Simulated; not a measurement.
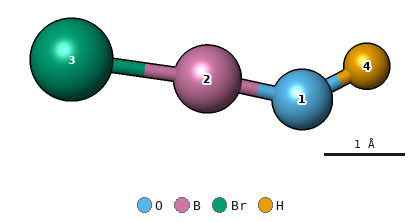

The structure as given in the input (ball-and-stick view, seen at a tilt; atoms are numbered from 1 in the order of the input). Bond lengths as drawn: B–Br 1.77 Å, B–O 1.25 Å and H–O 0.97 Å.

## Single-point calculation of BHBrO (charge +1)

- system: BHBrO, charge +1
- method: RKS B3LYP-D4/def2-TZVPP

The geometry comes from this level: PBE0-D4/def2-TZVP.

### The input
```yaml
crystal:
  periodic: [false, false, false]
  atoms:
    - {symbol: O, position_ang: [0.061376, 0.882524, -0.389120]}
    - {symbol: B, position_ang: [-0.030374, 0.597558, 0.819513]}
    - {symbol: Br, position_ang: [-0.086166, 0.088340, 2.513671]}
    - {symbol: H, position_ang: [-0.229468, 1.545355, -1.029722]}
basis:
  gaussian: {orbitals: def2-TZVPP}
total_charge: 1
hamiltonian: {xc: {name: B3LYP}, dispersion: d4}
```

Launched with:
```bash
dft run in.yaml --threads 2 --pin off --events-out ev --progress --plain --max-ram 4352MiB
```

### Log
```
Functional definition: B3LYP
  name "B3LYP"
  cite "Stephens, Devlin, Chabalowski & Frisch, J. Phys. Chem. 98, 11623 (1994) doi:10.1021/j100096a001"
  cite "Becke, Phys. Rev. A 38, 3098 (1988) doi:10.1103/PhysRevA.38.3098"
  cite "Lee, Yang & Parr, Phys. Rev. B 37, 785 (1988) doi:10.1103/PhysRevB.37.785"
  cite "Vosko, Wilk & Nusair, Can. J. Phys. 58, 1200 (1980) doi:10.1139/p80-159"
  parameter a0 = 0.2
  parameter ax = 0.72
  parameter ac = 0.81
  exchange = (1 - a0 - ax)*slater_x + ax*b88_x + a0*exact_x
  correlation = (1 - ac)*vwn_rpa_c + ac*lyp_c
792 factors; their error is unknown
mean field evaluation 1: about -72769.0589 eV, gradient 8.7e1 eV
mean field evaluation 2: about -72724.5192 eV, gradient 1.6e2 eV
mean field evaluation 4: about -72780.5084 eV, gradient 1.2e1 eV
mean field evaluation 8: about -72780.8694 eV, gradient 1.1e-1 eV
mean field evaluation 16: about -72781.2198 eV, gradient 7.5e-5 eV
mean field -72781.21984475 eV, -2674.6604964118 hartree, gradient 7.5e-5 eV, S^2 0.000000; 0 other end points of the search recorded, 0 dependent functions left out
reference -72781.22003406 eV, -2674.6605033690 hartree; 24, 24 occupied and 100, 100 virtual orbitals, 792 factors
Total energy: -72781.31160098 eV, -2674.6638683912 hartree
```

### Key numbers

- outcome: converged
- total energy: −72781.3116 eV
- mean-field energy: −72781.2200 eV
- dispersion energy: −0.0916 eV
- SCF solution under orbital rotations: stable
- hardware: 2 threads of Arm Neoverse N1, 23 GiB of memory available, shared host
- wall time: 2.2 s (CPU time 4.2 s)
- peak memory: 0.19 GiB
